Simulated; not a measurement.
# Single-point calculation, with input and output: WSi$_{2}$ (part 1 of 3)

System: WSi$_{2}$ (slab, 12 atoms in the cell).
Method: DFT, r2SCAN, plane waves, norm-conserving potentials, spin-polarised.

The structure derives from an entry of the Crystallography Open Database. Figures and captions count atoms from 1; the log counts them from 0 in places.

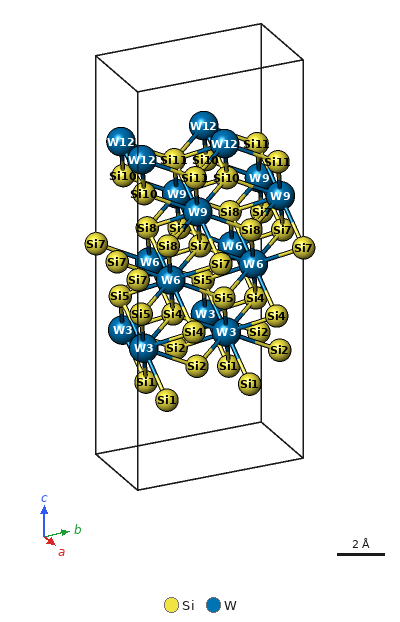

The structure (ball-and-stick view of the 2 × 2 repeat of the cell, with the vacuum cut short, seen slightly off an axis; atoms are numbered from 1 in the order of the input). An atom can appear more than once, as a periodic image.

### Input
```yaml
crystal:
  lattice:
    - [3.2112931018, 0.0, 0.0]
    - [-1.6056465509, 4.2197285858, 0.0]
    - [0.0, 0.0, 25.8845809022]
  atoms:
    - { symbol: Si, position: [0.7136535419, 0.4273070839, 0.2897477857], spin: -1.0 }
    - { symbol: Si, position: [0.4311338902, 0.8622677803, 0.3276487652], spin: -2.0 }
    - { symbol: W, position: [0.1447874321, 0.2895748642, 0.3660631238], spin: 1.0 }
    - { symbol: Si, position: [0.858440974, 0.716881948, 0.4044774825], spin: 1.0 }
    - { symbol: Si, position: [0.5759213222, 0.1518426445, 0.442378462], spin: -4.0 }
    - { symbol: W, position: [0.2895748642, 0.5791497284, 0.4807928207], spin: -2.0 }
    - { symbol: Si, position: [0.0032284061, 0.0064568122, 0.5192071793], spin: -1.0 }
    - { symbol: Si, position: [0.7207087543, 0.4414175087, 0.5571081588], spin: -4.0 }
    - { symbol: W, position: [0.4343622963, 0.8687245925, 0.5955225175], spin: 4.0 }
    - { symbol: Si, position: [0.1480158382, 0.2960316764, 0.6339368762], spin: 2.0 }
    - { symbol: Si, position: [0.8654961864, 0.7309923728, 0.6718378556], spin: -0.5 }
    - { symbol: W, position: [0.5791497284, 0.1582994567, 0.7102522143], spin: -2.0 }
basis:
  ecutwfc: 500
kpoints:
  mp_grid: { grid: [12, 8, 1], shift: [0.5, 0.5, 0.0] }
hamiltonian:
  xc: r2scan
  pseudopotentials: { kind: nc, accuracy: standard }
scf:
  occupations: { method: gaussian, width: 0.1 }
output:
  forces: true
  eigenvalues: true
  stress: true
efield:
  axis: 3
  dipole_correction: true
  ramp_width: 0.04
magnetization:
  spin_polarized: true
```

Run on 2 threads of AMD EPYC (Zen 5), 32 GiB of memory available, shared host.

Command:
```bash
dft run input.yaml --threads 2 --pin off --max-ram 5120MiB --backend cpu --events-out ev --progress --plain --runs-dir out
```

### Log
```
Warning: basis.ecutwfc = 500 eV is below the records' recommended 1006.821291 eV, and the density's cutoff is lower with it unless basis.ecutrho_ratio is high enough to keep the records' density cutoff: compare with a run at a higher cutoff
Warning: hamiltonian.xc reads the kinetic-energy density τ on the library's norm-conserving files, and those of Si, W were made for PBE. This build holds files of Si, W that were made for r²SCAN, which a deck under this functional can read where it names no table (hamiltonian.pseudopotentials.accuracy or source), types no xc_functional and has no exact exchange, max_exx_coeff or level of output.embedding that keeps them out. To compare such runs, type hamiltonian.pseudopotentials: {kind: paw, frozen_core: stored} on both or, where PAW refuses one, {kind: nc, accuracy: standard}
Warning: crystal.symmetry: narrowed to the stabiliser of the k-point mesh — unitary ops 2 → 1; excluded 1 operation that carries a point of the 12×8×1 mesh (shift [0.5, 0.5, 0]) off the mesh (the run samples exactly the mesh kpoints.mp_grid names, as under crystal.symmetry.detect: false, and its converged state has the mesh's symmetry, not the crystal's; ε∞, the Born charges and the force constants of a linear response (`dielectric:` by the response, `phonons.method: dfpt`) are averaged over those of the crystal's operations that the state keeps within a tolerance, where `mesh_tensors`, `unaveraged_element` or `gamma_mean_max_change_ev_ang2` stands beside them; a row that `dielectric.field_direction` solves alone is averaged likewise, with nothing beside; a Γ-centred mesh of equal divisions is mapped onto itself by every operation and keeps the whole group, as does a half-shifted one under kpoints.further_shifts: images)
Engine: dft, x86_64-unknown-linux-gnu
Pseudopotentials: kind: nc
Pseudopotential: Si, nc, valence charge 4, recommended cutoff 489.804952 eV (normal), Si.nc.paw (PseudoDojo's, or run here from an input of PseudoDojo's; its table is named by hamiltonian.pseudopotentials.accuracy)
Pseudopotential: W, nc, valence charge 14, recommended cutoff 1006.821291 eV (normal), W.nc.paw (PseudoDojo's, or run here from an input of PseudoDojo's; its table is named by hamiltonian.pseudopotentials.accuracy)
Functional definition: r2SCAN
  parameter k0 = 0.174
  parameter k1 = 0.065
  parameter a1 = 4.9479
  exchange = r2scan_x(k0 = k0, k1 = k1, a1 = a1)
  correlation = r2scan_c
Crystal: 12 atoms, lattice volume = 350.756 Å³
Basis set: ecut = 500 eV, 8921 PW (Γ), exchange–correlation on 96×144×768 points (64 copies of the dense FFT grid, shifted against one another)
Bands: 69, of which v1, the nominal top of the filled ones, is band 44 counted from 1 (43 counted from 0)
Symmetry: 1 space group operations
k-points: 48 of 96 (time reversal used)
Non-local potential: Si, projectors of the file, l = 0: 2, l = 1: 2, l = 2: 2
Non-local potential: W, projectors of the file, l = 0: 2, l = 1: 2, l = 2: 2, l = 3: 2
Initial density: superposition of atomic densities (neutral atoms: chi_scale 0, normalization atom)
Starting moments: Σ|m| = 24.5 μB on 12 of 12 sites
Initial wavefunctions: pseudopotential atomic-orbital guess
Functional: x = r2scan, c = r2scan; τ floored in thin density (d = 2e-4 eV/Å³)
```

The run behind this (12 atoms in its input) needed 2.4 min of wall time on 2 threads of AMD EPYC 9R45 (Zen 5). The machine was shared, so the time is rough. The program was a development build.
